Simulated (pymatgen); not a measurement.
# X-ray and neutron powder patterns of Ga₄BiAs₃

Ga₄BiAs₃, cubic, space group P4̄3m (No. 215), with a = 5.940 Å (computed by DFT). Both patterns were computed from this one structure by kinematic theory, for Co Kα₁ radiation (1.7890 Å) and neutrons of 1.494 Å (nuclear scattering alone). The axis d doesn’t depend on the wavelength, so lines of the same planes stand at the same place.

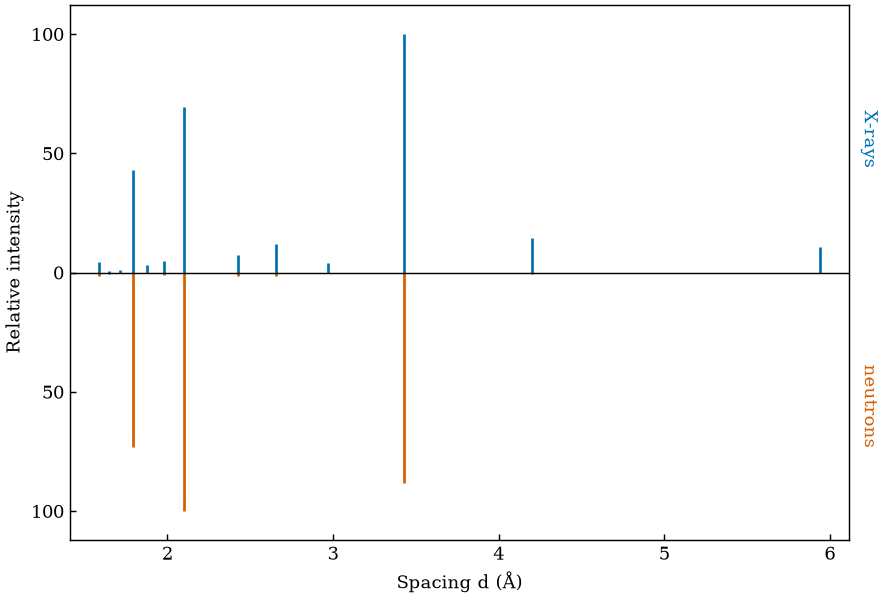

In the range that both cover, (111) (d = 3.430 Å) is the strongest line with X-rays and (220) (d = 2.100 Å) with neutrons. (220) goes from 69 % with X-rays to 100 % with neutrons. X-rays scatter from electrons, so Bi with 83 of them outweighs Ga with 31, and the atoms' scattering falls off towards small d. Neutrons scatter from nuclei, without such a fall-off, and with scattering lengths that have nothing to do with the number of electrons: 8.5 fm for Bi, 6.6 fm for As and 7.3 fm for Ga. The X-ray pattern was computed with B factors of 0.3 to 0.5 Å², the neutron pattern with a B factor of 0.3 Å². Both patterns are scaled to their strongest line in the range shown; lines under about 0.5 % are missing. Whether Ga₄BiAs₃ takes this structure at room conditions isn't tested here.

Wall times of the underlying runs (pymatgen, Ga4BiAs3), all on 1 thread of AMD EPYC 9R45 (Zen 5), shared host:

| run | wall time |
| --- | --- |
| X-ray powder pattern | 1.6 s |
| neutron powder pattern | 1.7 s |
